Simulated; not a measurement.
# GdNi₂: which moments are parallel?

GdNi₂, cubic, space group Fd3̄m (No. 227). Collinear spins, PBEsol+U. Red arrows stand for moments up, blue ones for moments down; the arrows' direction in space is only a way to draw them. Other atoms are drawn small. Thin lines mark a cell that repeats in the calculation.

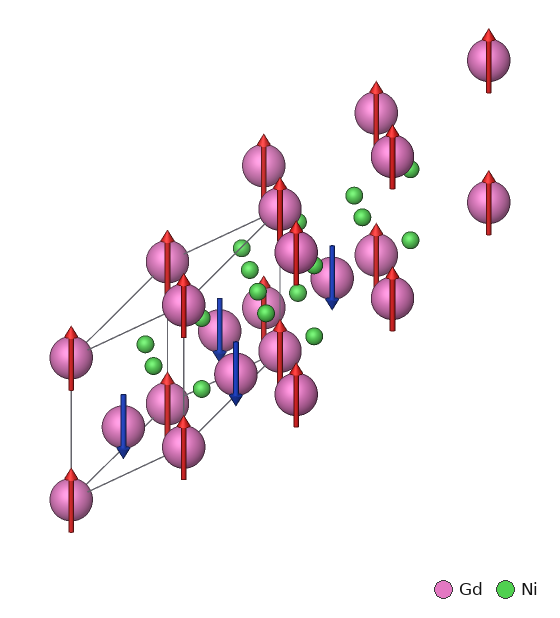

The Gd atoms carry 7.06 μB each, as the program attributes them to the atoms. Counted once each, as many moments point up as down, so the order is antiferromagnetic; the picture shows some atoms more than once. Seen from any one Gd atom, all four Gd at 3.09 Å are antiparallel; all twelve Gd at 5.05 Å are parallel; all twelve Gd at 5.93 Å are antiparallel. Whether this order is the lowest in energy takes runs of other orders to tell.

Cost of the run (SCF, PBEsol+U, spin-polarised, GdNi2, 6 atoms, k-mesh 10×10×10, cutoff 420 eV): 1.8 min of wall time on 4 threads of Arm Neoverse V2, shared host.
